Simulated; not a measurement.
## Elastic-constant calculation, with input and output: YTe (part 1 of 2)

The run: elastic-constant calculation of YTe (Fm-3m, 2 atoms in the cell). Method and program: DFT PBEsol, scalar-relativistic, plane waves, PAW, no spin polarisation.

The structure derives from an entry of the Crystallography Open Database. It belongs to a series of runs on one base structure; here: elastic constants, atoms relaxed. Figures and captions count atoms from 1; the log counts them from 0 in places.

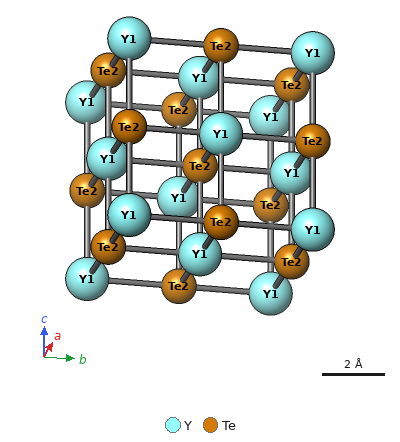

Fig. 1: The structure as given in the input (ball-and-stick view of the cell 4 times as large as that of the calculation, set on its symmetry axes, seen at an oblique angle; atoms are numbered from 1 in the order of the input).

**Input**
```yaml
crystal:
  lattice:
    - [0.0, 3.0421100772, 3.0421100772]
    - [3.0421100772, 0.0, 3.0421100772]
    - [3.0421100772, 3.0421100772, 0.0]
  atoms:
    - { symbol: "Y", position: [0.0, 0.0, 0.0] }
    - { symbol: Te, position: [0.5, 0.5, 0.5] }
basis:
  ecutwfc: 420
kpoints:
  mp_grid: { grid: [12, 12, 12] }
hamiltonian:
  xc: pbesol
scf:
  occupations: { method: fermi_dirac, width: 0.15 }
output:
  forces: true
  stress: true
  eigenvalues: true
elastic:
  mode: relaxed_ion
  amplitude: 0.005
```

Machine: 1 thread of Arm Neoverse V2, 24 GiB of memory available, shared host.

Launched with:
```bash
dft run input.yaml --threads 1 --pin off --max-ram 3072MiB --backend cpu --events-out ev --progress --plain --runs-dir out
```

**Output**
```
band count auto-derived: 19 (N_el = 27.0; filled up to band 14; 18 by the electrons, moments and atoms)
Engine: dft, aarch64-unknown-linux-gnu
Pseudopotentials: kind: paw
Pseudopotential: Y, paw, valence charge 11, recommended cutoff 420 eV (normal), Y.paw
Pseudopotential: Te, paw, valence charge 16, recommended cutoff 420 eV (normal), Te.paw
Functional definition: PBEsol
  exchange = pbesol_x
  correlation = pbesol_c
Crystal: 2 atoms, lattice volume = 56.306 Å³
Basis set: ecut = 420 eV, 1067 PW (Γ), exchange–correlation on 60×60×60 points (8 copies of the dense FFT grid, shifted against one another)
Bands: 19, of which v1, the nominal top of the filled ones, is band 14 counted from 1 (13 counted from 0)
Symmetry: 48 space group operations
Space group: Fm-3m (ITA 225), of the structure as read, at distance tolerance 3.8e-5 Å
k-points: 72 of 1728
Non-local potential: Y, projectors of the file, l = 0: 3, l = 1: 2, l = 2: 2, l = 3: 1
Non-local potential: Te, projectors of the file, l = 0: 2, l = 1: 2, l = 2: 2, l = 3: 2
PAW form: soft (Blöchl's): semilocal exchange-correlation on the pseudo side does not see the compensation charge
PAW frozen core: Y, regenerated for the run's functional, and the local potential with it (the file was generated under x = pbe(κ = 0.804, μ = 0.2195149727645171), c = pbe(β = 0.06672455060314922))
PAW frozen core: Te, regenerated for the run's functional, and the local potential with it (the file was generated under x = pbe(κ = 0.804, μ = 0.2195149727645171), c = pbe(β = 0.06672455060314922))
PAW one-centre angular grid: Y, 590 points (default); XC on 64 Gauss nodes
PAW one-centre angular grid: Te, 590 points (default); XC on 64 Gauss nodes
Initial density: superposition of atomic densities (neutral atoms: chi_scale 0, normalization atom), corrected by the library's trained network
Initial wavefunctions: pseudopotential atomic-orbital guess
Functional: x = pbesol(κ = 0.804, μ = 0.12345679012345678), c = pbesol(β = 0.046)
SCF iter   1: F=—  HF=-10699.386433 eV  |F-HF|=—  |Δ(HF+E_count)|=         —  Δρ=2.46e-3  dr2=3.79e-3  ethr=1.77e-3  ⟨swp⟩=5.6  Hψ=6782  notcnv=0
preconditioner: auto → Kerker (q_TF=auto, 2.414 Å⁻¹)  [metal: Δε(μ)=0.096 eV  Ē_g=8.107 eV  σ=0.150 eV  W_gap=0.16  n_scr=14 (ndim 8)  ℏωp=14.8 eV  f_vac=0.000  D(μ)=1.10/eV (n_scr^D=8)]
SCF iter   2: F=—  HF=-10699.384411 eV  |F-HF|=—  |Δ(HF+E_count)|=   2.02e-3  Δρ=1.53e-3  dr2=1.58e-3  ethr=1.40e-5  ⟨swp⟩=2.1  Hψ=2262  notcnv=0
SCF iter   3: F=—  HF=-10699.384105 eV  |F-HF|=—  |Δ(HF+E_count)|=   3.06e-4  Δρ=3.73e-4  dr2=6.31e-5  ethr=5.84e-6  ⟨swp⟩=2.0  Hψ=2253  notcnv=0
SCF iter   4: F=—  HF=-10699.384055 eV  |F-HF|=—  |Δ(HF+E_count)|=   5.00e-5  Δρ=1.87e-4  dr2=3.23e-5  ethr=2.34e-7  ⟨swp⟩=2.0  Hψ=2288  notcnv=0
SCF iter   5: F=—  HF=-10699.384046 eV  |F-HF|=—  |Δ(HF+E_count)|=   9.25e-6  Δρ=8.52e-5  dr2=5.38e-6  ethr=1.19e-7  ⟨swp⟩=2.1  Hψ=1641  notcnv=0
SCF iter   6: F=—  HF=-10699.384044 eV  |F-HF|=—  |Δ(HF+E_count)|=   2.48e-6  Δρ=2.55e-5  dr2=3.37e-7  ethr=1.99e-8  ⟨swp⟩=2.8  Hψ=2278  notcnv=0
SCF iter   7: F=—  HF=-10699.384045 eV  |F-HF|=—  |Δ(HF+E_count)|=   1.39e-6  Δρ=4.59e-6  dr2=1.01e-8  ethr=1.25e-9  ⟨swp⟩=2.0  Hψ=2239  notcnv=0
SCF iter   8: F=—  HF=-10699.384045 eV  |F-HF|=—  |Δ(HF+E_count)|=   7.29e-9  Δρ=8.14e-7  dr2=2.72e-10  ethr=3.75e-11  ⟨swp⟩=2.0  Hψ=2315  notcnv=0
SCF iter   9: F=—  HF=-10699.384045 eV  |F-HF|=—  |Δ(HF+E_count)|=  1.71e-10  Δρ=9.79e-8  dr2=3.52e-12  ethr=1.01e-12  ⟨swp⟩=2.0  Hψ=2297  notcnv=0
SCF iter  10: F=-10699.384045 eV  HF=-10699.384045 eV  |F-HF|=0.00e0  |Δ(HF+E_count)|=  7.28e-12  Δρ=7.67e-9  dr2=2.16e-14  ethr=1.00e-12  ⟨swp⟩=4.0  Hψ=6221  notcnv=0
SCF 1 converged in 10 iterations: F = -10699.384045 eV  dr2 = 2.16e-14
  greatest PAW one-centre occupation: 0.998 electrons in one spin orbital (limit 2), on the Te atom at site 1 (counted from 0), in its partial waves of l = 2
Crystal: 2 atoms, lattice volume = 55.743 Å³
Symmetry: 16 space group operations
k-points: 163 of 1728
Initial density: handed on by an earlier stage of this run
Initial wavefunctions: those handed on with the density
iter 1 solved again at ethr=3.30e-6 eV; its pass at ethr=3.10e-3 eV (dr2=8.91e-4 eV) is discarded
SCF iter   1: F=—  HF=-10699.381226 eV  |F-HF|=—  |Δ(HF+E_count)|=         —  Δρ=9.74e-4  dr2=1.00e-3  ethr=3.30e-6  ⟨swp⟩=2.1  Hψ=18743  notcnv=0
preconditioner: auto → Kerker (q_TF=auto, 2.418 Å⁻¹)  [metal: Δε(μ)=0.062 eV  Ē_g=8.160 eV  σ=0.150 eV  W_gap=0.10  n_scr=14 (ndim 8)  ℏωp=14.9 eV  f_vac=0.000  D(μ)=1.08/eV (n_scr^D=8)]
SCF iter   2: F=—  HF=-10699.380989 eV  |F-HF|=—  |Δ(HF+E_count)|=   2.37e-4  Δρ=6.25e-4  dr2=4.23e-4  ethr=3.30e-6  ⟨swp⟩=1.0  Hψ=3097  notcnv=0
SCF iter   3: F=—  HF=-10699.380824 eV  |F-HF|=—  |Δ(HF+E_count)|=   1.65e-4  Δρ=1.01e-4  dr2=5.24e-6  ethr=1.57e-6  ⟨swp⟩=2.0  Hψ=3862  notcnv=0
SCF iter   4: F=—  HF=-10699.380827 eV  |F-HF|=—  |Δ(HF+E_count)|=   2.72e-6  Δρ=3.86e-5  dr2=8.12e-7  ethr=1.94e-8  ⟨swp⟩=2.8  Hψ=5730  notcnv=0
SCF iter   5: F=—  HF=-10699.380826 eV  |F-HF|=—  |Δ(HF+E_count)|=   4.34e-7  Δρ=7.93e-6  dr2=4.11e-8  ethr=3.01e-9  ⟨swp⟩=2.5  Hψ=4561  notcnv=0
SCF iter   6: F=—  HF=-10699.380826 eV  |F-HF|=—  |Δ(HF+E_count)|=   1.32e-9  Δρ=1.72e-6  dr2=1.70e-9  ethr=1.52e-10  ⟨swp⟩=2.4  Hψ=4200  notcnv=0
SCF iter   7: F=—  HF=-10699.380826 eV  |F-HF|=—  |Δ(HF+E_count)|=  2.55e-10  Δρ=3.36e-7  dr2=5.47e-11  ethr=6.30e-12  ⟨swp⟩=2.3  Hψ=4178  notcnv=0
SCF iter   8: F=—  HF=-10699.380826 eV  |F-HF|=—  |Δ(HF+E_count)|=  1.09e-11  Δρ=5.07e-8  dr2=1.52e-12  ethr=2.03e-13 (applied; sched 1.00e-12)  ⟨swp⟩=2.2  Hψ=4976  notcnv=0
SCF iter   9: F=—  HF=-10699.380826 eV  |F-HF|=—  |Δ(HF+E_count)|=  1.82e-12  Δρ=1.47e-8  dr2=1.62e-13  ethr=1.00e-12  ⟨swp⟩=5.0  Hψ=10855  notcnv=0
SCF iter  10: F=-10699.380826 eV  HF=-10699.380826 eV  |F-HF|=0.00e0  |Δ(HF+E_count)|=    0.00e0  Δρ=3.51e-9  dr2=7.14e-15  ethr=1.00e-12  ⟨swp⟩=4.0  Hψ=9385  notcnv=0
SCF 2 converged in 10 iterations: F = -10699.380826 eV  dr2 = 7.14e-15
Crystal: 2 atoms, lattice volume = 56.869 Å³
Basis set: ecut = 420 eV, 1107 PW (Γ), exchange–correlation on 60×60×60 points (8 copies of the dense FFT grid, shifted against one another)
iter 1 solved again at ethr=7.94e-9 eV; its pass at ethr=3.10e-3 eV (dr2=2.14e-6 eV) is discarded
SCF iter   1: F=—  HF=-10699.381070 eV  |F-HF|=—  |Δ(HF+E_count)|=         —  Δρ=1.63e-4  dr2=2.27e-6  ethr=7.94e-9  ⟨swp⟩=2.1  Hψ=16714  notcnv=0
preconditioner: auto → Kerker (q_TF=auto, 2.410 Å⁻¹)  [metal: Δε(μ)=0.076 eV  Ē_g=8.070 eV  σ=0.150 eV  W_gap=0.13  n_scr=14 (ndim 8)  ℏωp=14.8 eV  f_vac=0.000  D(μ)=1.11/eV (n_scr^D=8)]
SCF iter   2: F=—  HF=-10699.381083 eV  |F-HF|=—  |Δ(HF+E_count)|=   1.29e-5  Δρ=8.46e-5  dr2=9.71e-7  ethr=7.94e-9  ⟨swp⟩=1.0  Hψ=3097  notcnv=0
SCF iter   3: F=—  HF=-10699.381087 eV  |F-HF|=—  |Δ(HF+E_count)|=   3.84e-6  Δρ=1.43e-5  dr2=1.61e-8  ethr=3.60e-9  ⟨swp⟩=2.0  Hψ=3833  notcnv=0
SCF iter   4: F=—  HF=-10699.381087 eV  |F-HF|=—  |Δ(HF+E_count)|=   1.25e-7  Δρ=1.01e-6  dr2=5.73e-10  ethr=5.97e-11  ⟨swp⟩=2.1  Hψ=4174  notcnv=0
SCF iter   5: F=—  HF=-10699.381087 eV  |F-HF|=—  |Δ(HF+E_count)|=  2.91e-11  Δρ=2.65e-7  dr2=3.41e-11  ethr=2.12e-12  ⟨swp⟩=2.7  Hψ=5410  notcnv=0
SCF iter   6: F=—  HF=-10699.381087 eV  |F-HF|=—  |Δ(HF+E_count)|=  9.09e-12  Δρ=8.00e-8  dr2=3.49e-12  ethr=1.26e-13 (applied; sched 1.00e-12)  ⟨swp⟩=2.0  Hψ=4938  notcnv=0
SCF iter   7: F=—  HF=-10699.381087 eV  |F-HF|=—  |Δ(HF+E_count)|=    0.00e0  Δρ=2.18e-8  dr2=2.03e-13  ethr=1.29e-14 (applied; sched 1.00e-12)  ⟨swp⟩=2.0  Hψ=5076  notcnv=0
SCF iter   8: F=-10699.381087 eV  HF=-10699.381087 eV  |F-HF|=0.00e0  |Δ(HF+E_count)|=  1.82e-12  Δρ=2.63e-9  dr2=3.78e-15  ethr=1.00e-12  ⟨swp⟩=4.2  Hψ=9566  notcnv=0
SCF 3 converged in 8 iterations: F = -10699.381087 eV  dr2 = 3.78e-15
Crystal: 2 atoms, lattice volume = 56.588 Å³
Basis set: ecut = 420 eV, 1091 PW (Γ), exchange–correlation on 60×60×60 points (8 copies of the dense FFT grid, shifted against one another)
SCF iter   1: F=—  HF=-10699.383289 eV  |F-HF|=—  |Δ(HF+E_count)|=         —  Δρ=3.77e-5  dr2=1.66e-8  ethr=1.00e-12  ⟨swp⟩=10.1  Hψ=23795  notcnv=0
preconditioner: auto → Kerker (q_TF=auto, 2.412 Å⁻¹)  [metal: Δε(μ)=0.087 eV  Ē_g=8.095 eV  σ=0.150 eV  W_gap=0.14  n_scr=14 (ndim 8)  ℏωp=14.8 eV  f_vac=0.000  D(μ)=1.11/eV (n_scr^D=8)]
SCF iter   2: F=—  HF=-10699.383289 eV  |F-HF|=—  |Δ(HF+E_count)|=   6.39e-7  Δρ=1.91e-5  dr2=4.25e-9  ethr=1.00e-12  ⟨swp⟩=2.0  Hψ=5621  notcnv=0
SCF iter   3: F=—  HF=-10699.383290 eV  |F-HF|=—  |Δ(HF+E_count)|=   2.20e-7  Δρ=2.74e-8  dr2=1.88e-13  ethr=1.00e-12  ⟨swp⟩=2.0  Hψ=4318  notcnv=0
SCF iter   4: F=-10699.383290 eV  HF=-10699.383290 eV  |F-HF|=1.82e-12  |Δ(HF+E_count)|=  1.82e-12  Δρ=8.47e-9  dr2=2.94e-14  ethr=1.00e-12  ⟨swp⟩=4.8  Hψ=9890  notcnv=0
SCF 4 converged in 4 iterations: F = -10699.383290 eV  dr2 = 2.94e-14
Crystal: 2 atoms, lattice volume = 56.024 Å³
SCF iter   1: F=—  HF=-10699.383256 eV  |F-HF|=—  |Δ(HF+E_count)|=         —  Δρ=1.84e-5  dr2=3.93e-9  ethr=1.00e-12  ⟨swp⟩=10.2  Hψ=23887  notcnv=0
preconditioner: auto → Kerker (q_TF=auto, 2.416 Å⁻¹)  [metal: Δε(μ)=0.086 eV  Ē_g=8.144 eV  σ=0.150 eV  W_gap=0.14  n_scr=14 (ndim 8)  ℏωp=14.9 eV  f_vac=0.000  D(μ)=1.09/eV (n_scr^D=8)]
SCF iter   2: F=—  HF=-10699.383256 eV  |F-HF|=—  |Δ(HF+E_count)|=   4.48e-8  Δρ=9.34e-6  dr2=1.01e-9  ethr=1.00e-12  ⟨swp⟩=2.0  Hψ=4911  notcnv=0
SCF iter   3: F=—  HF=-10699.383256 eV  |F-HF|=—  |Δ(HF+E_count)|=   1.55e-8  Δρ=2.88e-8  dr2=3.21e-13  ethr=1.00e-12  ⟨swp⟩=2.0  Hψ=3703  notcnv=0
SCF iter   4: F=-10699.383256 eV  HF=-10699.383256 eV  |F-HF|=3.64e-12  |Δ(HF+E_count)|=  1.82e-12  Δρ=1.28e-8  dr2=9.37e-14  ethr=1.00e-12  ⟨swp⟩=4.6  Hψ=9907  notcnv=0
SCF 5 converged in 4 iterations: F = -10699.383256 eV  dr2 = 9.37e-14
Crystal: 2 atoms, lattice volume = 56.305 Å³
Basis set: ecut = 420 eV, 1075 PW (Γ), exchange–correlation on 60×60×60 points (8 copies of the dense FFT grid, shifted against one another)
Symmetry: 8 space group operations
k-points: 280 of 1728
iter 1 solved again at ethr=4.03e-7 eV; its pass at ethr=3.10e-3 eV (dr2=1.09e-4 eV) is discarded
SCF iter   1: F=—  HF=-10699.383905 eV  |F-HF|=—  |Δ(HF+E_count)|=         —  Δρ=2.74e-4  dr2=5.64e-5  ethr=4.03e-7  ⟨swp⟩=3.0  Hψ=32640  notcnv=0
preconditioner: auto → Kerker (q_TF=auto, 2.414 Å⁻¹)  [metal: Δε(μ)=0.077 eV  Ē_g=8.119 eV  σ=0.150 eV  W_gap=0.13  n_scr=14 (ndim 8)  ℏωp=14.8 eV  f_vac=0.000  D(μ)=1.10/eV (n_scr^D=8)]
SCF iter   2: F=—  HF=-10699.383895 eV  |F-HF|=—  |Δ(HF+E_count)|=   1.06e-5  Δρ=1.71e-4  dr2=2.52e-5  ethr=2.09e-7  ⟨swp⟩=1.0  Hψ=5320  notcnv=0
SCF iter   3: F=—  HF=-10699.383885 eV  |F-HF|=—  |Δ(HF+E_count)|=   9.04e-6  Δρ=2.59e-5  dr2=3.27e-7  ethr=9.32e-8  ⟨swp⟩=2.0  Hψ=6630  notcnv=0
SCF iter   4: F=—  HF=-10699.383885 eV  |F-HF|=—  |Δ(HF+E_count)|=   8.26e-8  Δρ=5.42e-6  dr2=3.33e-8  ethr=1.21e-9  ⟨swp⟩=2.2  Hψ=7296  notcnv=0
SCF iter   5: F=—  HF=-10699.383885 eV  |F-HF|=—  |Δ(HF+E_count)|=   8.49e-9  Δρ=1.40e-6  dr2=1.12e-9  ethr=1.23e-10  ⟨swp⟩=2.4  Hψ=8640  notcnv=0
SCF iter   6: F=—  HF=-10699.383885 eV  |F-HF|=—  |Δ(HF+E_count)|=  1.09e-11  Δρ=5.55e-7  dr2=9.65e-11  ethr=4.15e-12  ⟨swp⟩=2.0  Hψ=8944  notcnv=0
SCF iter   7: F=—  HF=-10699.383885 eV  |F-HF|=—  |Δ(HF+E_count)|=  1.04e-10  Δρ=8.84e-8  dr2=3.24e-12  ethr=3.58e-13 (applied; sched 1.00e-12)  ⟨swp⟩=2.7  Hψ=8805  notcnv=0
SCF iter   8: F=-10699.383885 eV  HF=-10699.383885 eV  |F-HF|=1.82e-12  |Δ(HF+E_count)|=  5.46e-12  Δρ=1.16e-8  dr2=5.24e-14  ethr=1.00e-12  ⟨swp⟩=3.5  Hψ=21649  notcnv=0
SCF 6 converged in 8 iterations: F = -10699.383885 eV  dr2 = 5.24e-14
iter 1 solved again at ethr=3.62e-10 eV; its pass at ethr=3.10e-3 eV (dr2=9.78e-8 eV) is discarded
```

Cost: the PBEsol elastic-constant run behind this (2 atoms in its input) took 72 s of wall time on one thread of Arm Neoverse V2. The machine was shared, so the time is rough. The program was a development build.
